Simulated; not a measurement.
## Single-point calculation, with input and output: FeNiPt$_{2}$ (part 1 of 2)

FeNiPt$_{2}$ (4 atoms in the cell), computed with DFT, PBEsol, PAW with the program's default frozen-core files, scalar-relativistic, spin-polarised.

The structure derives from a Materials Project entry. Its volume is 0.90 times that of the source entry. It belongs to a series of runs on one base structure; here: volume scaled by 0.9, start moments a quarter as large, PAW files. Figures and captions count atoms from 1; the log counts them from 0 in places.

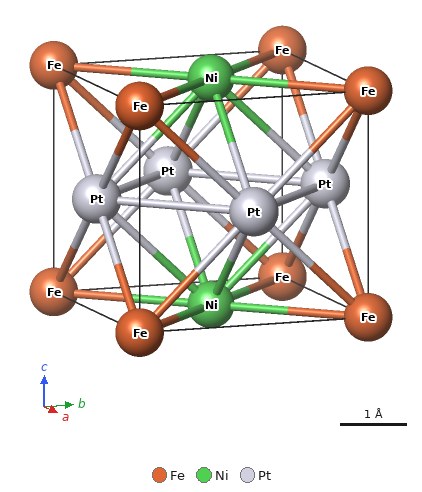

**Figure 1.** The structure as given in the input (ball-and-stick view of the cell of the calculation, seen slightly off an axis). An atom can appear more than once, as a periodic image. Near neighbours in the periodic cell (some may lie outside the picture): Fe has 4 Ni at 2.63 Å and 8 Pt at 2.56 Å; Ni has 4 Fe at 2.63 Å and 8 Pt at 2.56 Å; Pt has 4 Fe at 2.56 Å, 4 Ni at 2.56 Å and 4 Pt at 2.63 Å.

Input file:
```yaml
crystal:
  lattice:
    - [3.7247744344, 0.0, 0.0]
    - [0.0, 3.7247744344, 0.0]
    - [0.0, 0.0, 3.5140213676]
  atoms:
    - { symbol: Fe, position: [0.0, 0.0, 0.0], spin: 0.75 }
    - { symbol: Ni, position: [0.5, 0.5, 0.0], spin: 0.375 }
    - { symbol: Pt, position: [0.5, 0.0, 0.5], spin: 0.15 }
    - { symbol: Pt, position: [0.0, 0.5, 0.5], spin: 0.15 }
magnetization:
  spin_polarized: true
kpoints:
  mp_grid: { grid: [8, 8, 8] }
scf:
  occupations: { method: fermi_dirac, width: 0.03 }
  lower_state_search: "off"
hamiltonian:
  xc: pbesol
  pseudopotentials: { kind: paw }
output:
  forces: true
  stress: true
  eigenvalues: true
  write_density: true
  write_potential: true
  elf: true
  volumetric_format: npy
```

Launched with:
```bash
dft run input.yaml --threads 2 --pin off --max-ram 6144MiB --backend cpu --events-out ev --progress --plain --runs-dir out
```

What the program printed:
```
Engine: dft, x86_64-unknown-linux-gnu
Pseudopotentials: kind: paw
Pseudopotential: Fe, paw, valence charge 16, recommended cutoff 420 eV (normal), Fe.paw
Pseudopotential: Ni, paw, valence charge 18, recommended cutoff 420 eV (normal), Ni.paw
Pseudopotential: Pt, paw, valence charge 18, recommended cutoff 420 eV (normal), Pt.paw
Functional definition: PBEsol
  exchange = pbesol_x
  correlation = pbesol_c
Crystal: 4 atoms, lattice volume = 48.753 Å³
Basis set: ecut = 420 eV, 971 PW (Γ), exchange–correlation on 50×50×48 points (8 copies of the dense FFT grid, shifted against one another)
Bands: 43, of which v1, the nominal top of the filled ones, is band 35 counted from 1 (34 counted from 0)
Symmetry: 16 space group operations
Space group: P4/mmm (ITA 123), of the structure as read, at distance tolerance 3.7e-5 Å
Magnetic group: BNS 123.339 (UNI 999), of the structure as read, at distance tolerance 3.7e-5 Å
k-points: 75 of 512
Non-local potential: Fe, projectors of the file, l = 0: 3, l = 1: 2, l = 2: 3, l = 3: 1
Non-local potential: Ni, projectors of the file, l = 0: 3, l = 1: 2, l = 2: 3, l = 3: 1
Non-local potential: Pt, projectors of the file, l = 0: 3, l = 1: 2, l = 2: 2, l = 3: 1
PAW form: soft (Blöchl's): semilocal exchange-correlation on the pseudo side does not see the compensation charge
PAW frozen core: Fe, regenerated for the run's functional, and the local potential with it (the file was generated under x = pbe(κ = 0.804, μ = 0.2195149727645171), c = pbe(β = 0.06672455060314922))
PAW frozen core: Ni, regenerated for the run's functional, and the local potential with it (the file was generated under x = pbe(κ = 0.804, μ = 0.2195149727645171), c = pbe(β = 0.06672455060314922))
PAW frozen core: Pt, regenerated for the run's functional, and the local potential with it (the file was generated under x = pbe(κ = 0.804, μ = 0.2195149727645171), c = pbe(β = 0.06672455060314922))
PAW one-centre angular grid: Fe, 590 points (default); XC on 64 Gauss nodes
PAW one-centre angular grid: Ni, 590 points (default); XC on 64 Gauss nodes
PAW one-centre angular grid: Pt, 590 points (default); XC on 64 Gauss nodes
Initial density: superposition of atomic densities (chi_scale 0.1, normalization cell)
Starting moments: Σ|m| = 1.425 μB on 4 of 4 sites
Initial wavefunctions: pseudopotential atomic-orbital guess
Functional: x = pbesol(κ = 0.804, μ = 0.12345679012345678), c = pbesol(β = 0.046)
SCF iter   1: F=—  HF=-35028.109043 eV  |F-HF|=—  |Δ(HF+E_count)|=         —  Δρ=1.86e-1 (↑1.44e-1 ↓1.86e-1)  dr2=7.35e1  dr2_m=3.74e-1  M=0.617 μB ∫|m|=0.632 μB  β_m=0.30  ethr=3.10e-3  ⟨swp⟩=5.2  Hψ=20900  notcnv=0
preconditioner: auto → Kerker (q_TF=auto, 2.898 Å⁻¹)  [metal: Δε(μ)=0.003 eV  Ē_g=8.489 eV  σ=0.030 eV  W_gap=0.02  n_scr=18 (ndim 8)  ℏωp=32.8 eV  f_vac=0.000  D(μ)=5.39/eV (n_scr^D=80)]
spin=Collinear: Kerker preconditioning applied to the charge; magnetization (m = ρ↑ − ρ↓) channel mixes plain (no charge-response kernel on spin).
SCF iter   2: F=—  HF=-35024.787592 eV  |F-HF|=—  |Δ(HF+E_count)|=    3.32e0  Δρ=1.73e-1 (↑1.28e-1 ↓1.73e-1)  dr2=3.93e1  dr2_m=2.95e-1  M=1.384 μB ∫|m|=1.396 μB  β_m=0.30  ethr=3.10e-3  ⟨swp⟩=3.4  Hψ=14319  notcnv=0  defer=272
SCF iter   3: F=—  HF=-35022.523766 eV  |F-HF|=—  |Δ(HF+E_count)|=    2.26e0  Δρ=1.11e-1 (↑8.92e-2 ↓1.11e-1)  dr2=1.78e1  dr2_m=1.36e-1  M=1.398 μB ∫|m|=1.420 μB  β_m=0.30  ethr=3.10e-3  ⟨swp⟩=3.1  Hψ=14232  notcnv=0  defer=206
SCF iter   4: F=—  HF=-35021.887878 eV  |F-HF|=—  |Δ(HF+E_count)|=   6.36e-1  Δρ=9.19e-2 (↑4.27e-2 ↓9.19e-2)  dr2=6.86e0  dr2_m=6.34e-1  M=1.801 μB ∫|m|=1.829 μB  β_m=0.30  ethr=3.10e-3  ⟨swp⟩=2.5  Hψ=13166  notcnv=0  defer=230
SCF iter   5: F=—  HF=-35021.447476 eV  |F-HF|=—  |Δ(HF+E_count)|=   4.40e-1  Δρ=4.28e-2 (↑4.28e-2 ↓2.77e-2)  dr2=4.18e-1  dr2_m=4.89e-1  M=2.147 μB ∫|m|=2.183 μB  β_m=1.00  ethr=3.10e-3  ⟨swp⟩=2.5  Hψ=9801  notcnv=0  defer=240
SCF iter   6: F=—  HF=-35021.501267 eV  |F-HF|=—  |Δ(HF+E_count)|=   5.38e-2  Δρ=5.56e-2 (↑1.32e-2 ↓5.56e-2)  dr2=1.62e0  dr2_m=3.99e-1  M=2.683 μB ∫|m|=2.740 μB  β_m=0.30  ethr=5.97e-4  ⟨swp⟩=2.7  Hψ=10323  notcnv=0  defer=245
SCF iter   7: F=—  HF=-35021.560599 eV  |F-HF|=—  |Δ(HF+E_count)|=   5.93e-2  Δρ=3.10e-2 (↑3.10e-2 ↓2.43e-2)  dr2=7.03e-1  dr2_m=1.76e-1  M=2.790 μB ∫|m|=2.860 μB  β_m=1.00  ethr=5.97e-4  ⟨swp⟩=2.4  Hψ=8823  notcnv=0  defer=237
SCF iter   8: F=—  HF=-35021.549835 eV  |F-HF|=—  |Δ(HF+E_count)|=   1.08e-2  Δρ=2.09e-2 (↑1.62e-2 ↓2.09e-2)  dr2=3.16e-2  dr2_m=1.49e-1  M=3.099 μB ∫|m|=3.190 μB  β_m=0.30  ethr=5.97e-4  ⟨swp⟩=2.0  Hψ=7722  notcnv=0  defer=238
SCF iter   9: F=—  HF=-35021.637337 eV  |F-HF|=—  |Δ(HF+E_count)|=   8.75e-2  Δρ=2.02e-2 (↑2.02e-2 ↓1.88e-2)  dr2=3.45e-3  dr2_m=1.68e-1  M=3.255 μB ∫|m|=3.357 μB  β_m=1.00  ethr=4.52e-5  ⟨swp⟩=2.0  Hψ=8141  notcnv=0  defer=241
SCF iter  10: F=—  HF=-35021.648372 eV  |F-HF|=—  |Δ(HF+E_count)|=   1.10e-2  Δρ=1.31e-2 (↑1.22e-2 ↓1.31e-2)  dr2=5.19e-3  dr2_m=7.04e-2  M=3.526 μB ∫|m|=3.641 μB  β_m=1.00  ethr=4.93e-6  ⟨swp⟩=2.0  Hψ=12277  notcnv=0  defer=241
SCF iter  11: F=—  HF=-35021.701372 eV  |F-HF|=—  |Δ(HF+E_count)|=   5.30e-2  Δρ=2.52e-2 (↑1.08e-2 ↓2.52e-2)  dr2=2.30e-1  dr2_m=1.26e-1  M=3.833 μB ∫|m|=3.959 μB  β_m=0.30  ethr=4.93e-6  ⟨swp⟩=2.2  Hψ=12525  notcnv=0  defer=240
SCF iter  12: F=—  HF=-35021.797140 eV  |F-HF|=—  |Δ(HF+E_count)|=   9.58e-2  Δρ=3.11e-2 (↑1.47e-2 ↓3.11e-2)  dr2=3.05e-1  dr2_m=2.09e-1  M=4.015 μB ∫|m|=4.150 μB  β_m=0.30  ethr=4.93e-6  ⟨swp⟩=2.0  Hψ=12524  notcnv=0  defer=246
SCF iter  13: F=—  HF=-35021.841159 eV  |F-HF|=—  |Δ(HF+E_count)|=   4.40e-2  Δρ=1.49e-2 (↑1.49e-2 ↓1.44e-2)  dr2=5.36e-3  dr2_m=9.24e-2  M=4.057 μB ∫|m|=4.200 μB  β_m=1.00  ethr=4.93e-6  ⟨swp⟩=2.4  Hψ=12654  notcnv=0  defer=243
SCF iter  14: F=—  HF=-35021.858982 eV  |F-HF|=—  |Δ(HF+E_count)|=   1.78e-2  Δρ=2.21e-2 (↑5.96e-3 ↓2.21e-2)  dr2=2.77e-1  dr2_m=6.95e-2  M=4.223 μB ∫|m|=4.383 μB  β_m=0.30  ethr=4.93e-6  ⟨swp⟩=2.1  Hψ=12808  notcnv=0  defer=255
SCF iter  15: F=—  HF=-35021.912585 eV  |F-HF|=—  |Δ(HF+E_count)|=   5.36e-2  Δρ=2.73e-2 (↑6.97e-3 ↓2.73e-2)  dr2=4.62e-1  dr2_m=9.46e-2  M=4.304 μB ∫|m|=4.470 μB  β_m=0.30  ethr=4.93e-6  ⟨swp⟩=2.0  Hψ=12186  notcnv=0  defer=257
SCF iter  16: F=—  HF=-35021.932757 eV  |F-HF|=—  |Δ(HF+E_count)|=   2.02e-2  Δρ=2.37e-2 (↑6.60e-3 ↓2.37e-2)  dr2=3.80e-1  dr2_m=6.71e-2  M=4.340 μB ∫|m|=4.511 μB  β_m=0.30  ethr=4.93e-6  ⟨swp⟩=2.0  Hψ=11859  notcnv=0  defer=257
SCF iter  17: F=—  HF=-35021.954980 eV  |F-HF|=—  |Δ(HF+E_count)|=   2.22e-2  Δρ=2.60e-2 (↑7.46e-3 ↓2.60e-2)  dr2=5.35e-1  dr2_m=6.56e-2  M=4.380 μB ∫|m|=4.557 μB  β_m=0.30  ethr=4.93e-6  ⟨swp⟩=2.0  Hψ=10122  notcnv=0  defer=257
SCF iter  18: F=—  HF=-35021.967536 eV  |F-HF|=—  |Δ(HF+E_count)|=   1.26e-2  Δρ=2.63e-2 (↑8.48e-3 ↓2.63e-2)  dr2=6.35e-1  dr2_m=5.48e-2  M=4.407 μB ∫|m|=4.588 μB  β_m=0.30  ethr=4.93e-6  ⟨swp⟩=2.0  Hψ=7665  notcnv=0  defer=257
SCF iter  19: F=—  HF=-35022.004218 eV  |F-HF|=—  |Δ(HF+E_count)|=   3.67e-2  Δρ=3.45e-2 (↑1.13e-2 ↓3.45e-2)  dr2=1.21e0  dr2_m=7.56e-2  M=4.442 μB ∫|m|=4.627 μB  β_m=0.30  ethr=4.93e-6  ⟨swp⟩=2.0  Hψ=9170  notcnv=0  defer=256
SCF iter  20: F=—  HF=-35021.945622 eV  |F-HF|=—  |Δ(HF+E_count)|=   5.86e-2  Δρ=9.91e-3 (↑8.87e-3 ↓9.91e-3)  dr2=1.85e-1  dr2_m=5.24e-3  M=4.406 μB ∫|m|=4.590 μB  β_m=1.00  ethr=4.93e-6  ⟨swp⟩=2.4  Hψ=12323  notcnv=0  defer=259
SCF iter  21: F=—  HF=-35021.956860 eV  |F-HF|=—  |Δ(HF+E_count)|=   1.12e-2  Δρ=1.56e-2 (↑9.93e-3 ↓1.56e-2)  dr2=3.97e-1  dr2_m=4.31e-3  M=4.438 μB ∫|m|=4.628 μB  β_m=0.30  ethr=4.93e-6  ⟨swp⟩=2.2  Hψ=10289  notcnv=0  defer=258
SCF iter  22: F=—  HF=-35021.960809 eV  |F-HF|=—  |Δ(HF+E_count)|=   3.95e-3  Δρ=1.71e-2 (↑1.08e-2 ↓1.71e-2)  dr2=4.74e-1  dr2_m=5.29e-3  M=4.450 μB ∫|m|=4.641 μB  β_m=0.30  ethr=4.93e-6  ⟨swp⟩=1.5  Hψ=6410  notcnv=0  defer=258
SCF iter  23: F=—  HF=-35021.956472 eV  |F-HF|=—  |Δ(HF+E_count)|=   4.34e-3  Δρ=1.47e-2 (↑1.11e-2 ↓1.47e-2)  dr2=4.01e-1  dr2_m=2.18e-3  M=4.452 μB ∫|m|=4.644 μB  β_m=0.30  ethr=4.93e-6  ⟨swp⟩=1.2  Hψ=6251  notcnv=0  defer=258
Mixer restart at iter 23: flushing history
spin-set hold released at iteration 23 (site moments' squared step at or under half its running peak, from the soft ceiling on): the magnetisation degrees of freedom join the quasi-Newton model from the next iteration; the mixer history was flushed
SCF iter  24: F=—  HF=-35021.981342 eV  |F-HF|=—  |Δ(HF+E_count)|=   2.49e-2  Δρ=4.63e-2 (↑6.04e-3 ↓4.63e-2)  dr2=1.10e0  dr2_m=2.05e-1  M=4.314 μB ∫|m|=4.509 μB  β_m=0.15  ethr=4.93e-6  ⟨swp⟩=3.1  Hψ=14625  notcnv=0  defer=258  recentre
SCF iter  25: F=—  HF=-35021.940233 eV  |F-HF|=—  |Δ(HF+E_count)|=   4.11e-2  Δρ=7.14e-3 (↑7.14e-3 ↓1.68e-3)  dr2=4.35e-2  dr2_m=5.96e-3  M=4.421 μB ∫|m|=4.613 μB  β_m=0.14  ethr=4.93e-6  ⟨swp⟩=2.9  Hψ=14203  notcnv=0  defer=251
SCF iter  26: F=—  HF=-35021.939974 eV  |F-HF|=—  |Δ(HF+E_count)|=   2.59e-4  Δρ=9.05e-3 (↑4.29e-3 ↓9.05e-3)  dr2=1.18e-2  dr2_m=1.81e-2  M=4.408 μB ∫|m|=4.603 μB  β_m=0.10  ethr=4.93e-6  ⟨swp⟩=2.0  Hψ=8853  notcnv=0  defer=251
SCF iter  27: F=—  HF=-35021.940807 eV  |F-HF|=—  |Δ(HF+E_count)|=   8.33e-4  Δρ=7.54e-3 (↑2.88e-3 ↓7.54e-3)  dr2=8.50e-3  dr2_m=1.19e-2  M=4.399 μB ∫|m|=4.596 μB  β_m=0.21  ethr=4.93e-6  ⟨swp⟩=2.0  Hψ=8804  notcnv=0  defer=251
SCF iter  28: F=—  HF=-35021.942170 eV  |F-HF|=—  |Δ(HF+E_count)|=   1.36e-3  Δρ=1.24e-3 (↑1.09e-3 ↓1.24e-3)  dr2=4.96e-4  dr2_m=4.94e-4  M=4.406 μB ∫|m|=4.608 μB  β_m=0.32  ethr=4.93e-6  ⟨swp⟩=2.2  Hψ=11265  notcnv=0  defer=251
SCF iter  29: F=—  HF=-35021.942046 eV  |F-HF|=—  |Δ(HF+E_count)|=   1.23e-4  Δρ=8.83e-4 (↑3.19e-4 ↓8.83e-4)  dr2=4.53e-4  dr2_m=1.31e-4  M=4.405 μB ∫|m|=4.607 μB  β_m=0.53  ethr=7.08e-7  ⟨swp⟩=2.0  Hψ=10373  notcnv=0  defer=251
SCF iter  30: F=—  HF=-35021.942039 eV  |F-HF|=—  |Δ(HF+E_count)|=   7.85e-6  Δρ=2.34e-4 (↑1.63e-4 ↓2.34e-4)  dr2=2.03e-5  dr2_m=8.64e-6  M=4.406 μB ∫|m|=4.609 μB  β_m=0.74  ethr=6.47e-7  ⟨swp⟩=1.0  Hψ=6200  notcnv=0  defer=251
SCF iter  31: F=—  HF=-35021.942056 eV  |F-HF|=—  |Δ(HF+E_count)|=   1.78e-5  Δρ=2.09e-4 (↑7.04e-5 ↓2.09e-4)  dr2=1.87e-5  dr2_m=4.34e-6  M=4.405 μB ∫|m|=4.608 μB  β_m=0.87  ethr=2.89e-8  ⟨swp⟩=2.0  Hψ=11007  notcnv=0  defer=251
SCF iter  32: F=—  HF=-35021.942057 eV  |F-HF|=—  |Δ(HF+E_count)|=   7.97e-7  Δρ=1.87e-4 (↑5.05e-5 ↓1.87e-4)  dr2=2.25e-5  dr2_m=2.70e-6  M=4.405 μB ∫|m|=4.607 μB  β_m=0.94  ethr=2.67e-8  ⟨swp⟩=2.0  Hψ=7449  notcnv=0  defer=251
SCF iter  33: F=—  HF=-35021.942057 eV  |F-HF|=—  |Δ(HF+E_count)|=   6.07e-7  Δρ=7.42e-5 (↑2.20e-5 ↓7.42e-5)  dr2=3.75e-6  dr2_m=4.17e-7  M=4.405 μB ∫|m|=4.607 μB  β_m=0.97  ethr=2.67e-8  ⟨swp⟩=1.0  Hψ=6199  notcnv=0  defer=251
iter 34 met the thresholds in force, and the SCF goes on: an eigenvalue changes by 1.92 meV, over its tolerance of 0.50 meV (output.eigenvalues, Limitations)
SCF iter  34: F=-35021.942056 eV  HF=-35021.942056 eV  |F-HF|=8.52e-8  |Δ(HF+E_count)|=   1.52e-7  Δρ=1.09e-5 (↑3.31e-6 ↓1.09e-5)  dr2=7.92e-8  dr2_m=7.23e-9  M=4.405 μB ∫|m|=4.607 μB  β_m=0.89  ethr=1.43e-10  ⟨swp⟩=12.2  Hψ=44072  notcnv=0
iter 35 met the thresholds in force, and the SCF goes on: an eigenvalue changes by 0.78 meV, over its tolerance of 0.50 meV (output.eigenvalues, Limitations)
SCF iter  35: F=-35021.942056 eV  HF=-35021.942056 eV  |F-HF|=1.79e-8  |Δ(HF+E_count)|=   5.25e-9  Δρ=5.07e-6 (↑1.26e-6 ↓5.07e-6)  dr2=1.82e-8  dr2_m=1.68e-9  M=4.405 μB ∫|m|=4.607 μB  β_m=1.00  ethr=1.13e-10  ⟨swp⟩=5.7  Hψ=34689  notcnv=0
Mixer restart at iter 35: flushing history
SCF iter  36: F=-35021.942049 eV  HF=-35021.942057 eV  |F-HF|=7.95e-6  |Δ(HF+E_count)|=   3.53e-7  Δρ=1.08e-4 (↑2.47e-5 ↓1.08e-4)  dr2=8.35e-6  dr2_m=8.15e-7  M=4.404 μB ∫|m|=4.607 μB  β_m=1.00  ethr=2.60e-11  ⟨swp⟩=3.0  Hψ=12030  notcnv=0  κ⁻¹=1.0e0(r=1)
SCF iter  37: F=-35021.942056 eV  HF=-35021.942056 eV  |F-HF|=4.07e-8  |Δ(HF+E_count)|=   3.50e-7  Δρ=6.27e-6 (↑2.96e-6 ↓6.27e-6)  dr2=4.29e-8  dr2_m=1.65e-9  M=4.405 μB ∫|m|=4.607 μB  ethr=2.60e-11  ⟨swp⟩=5.2  Hψ=39486  notcnv=0
SCF 1 converged in 37 iterations: F = -35021.942056 eV  dr2 = 4.29e-8
  greatest PAW one-centre occupation: 1.003 electrons in one spin orbital (limit 2), on the Fe atom at site 0 (counted from 0), in its partial waves of l = 1
```

Run time: the run behind this (4 atoms in its input) took 26 s of wall time on 2 threads of Intel Xeon Platinum 8124M (Skylake/Cascade Lake), with a peak memory of 0.59 GiB. The host was shared with other jobs. The program was a development build.
